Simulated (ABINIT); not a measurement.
# BN: zero-point motion and the gap

BN in the cubic space group F4̄3m, with a = 3.626 Å. The shift comes from the electron–phonon self-energy, computed by ABINIT with LDA and summed on 32 × 32 × 32 phonon wavevectors, taken at the Kohn–Sham energies.

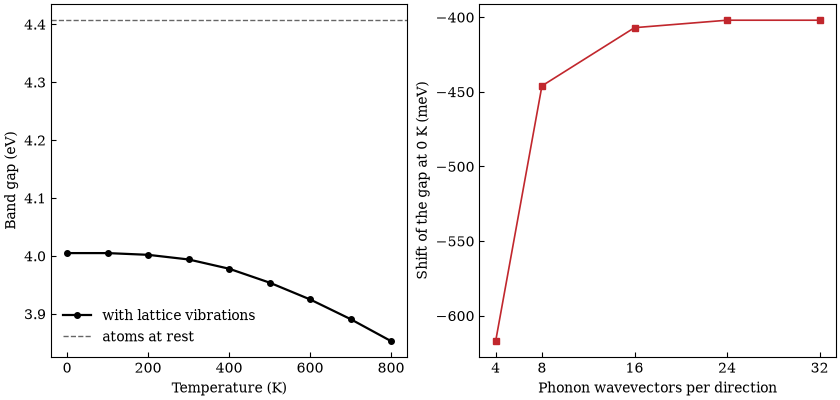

Zero-point motion lowers the gap by 402 meV. At 300 K the shift is −413 meV. On the right the shift at 0 K settles as the mesh of phonon wavevectors grows, from −617 meV on the coarsest to −402 meV on the finest. Thermal expansion is left out, and the gap of the resting crystal, 4.41 eV, is that of LDA, which is too small as a rule. BN usually takes another structure.

Measured cost of this study's runs, whether or not they are used above (ABINIT, LDA, BN, 2 atoms, cutoff 42 Ha, q-mesh 4×4×4), all on 5 MPI ranks of Intel Xeon at 2.80GHz (Skylake/Cascade Lake), shared host:

| run | k-mesh | dense mesh | wall time |
| --- | --- | --- | --- |
| phonons and first-order potentials by linear response | 8×8×8 | – | 18 min |
| electron-phonon self-energy | 32×32×32 | 32×32×32 | 2 min |

Each time is that of one step. Some steps read the files of earlier runs, which need not all be listed here.
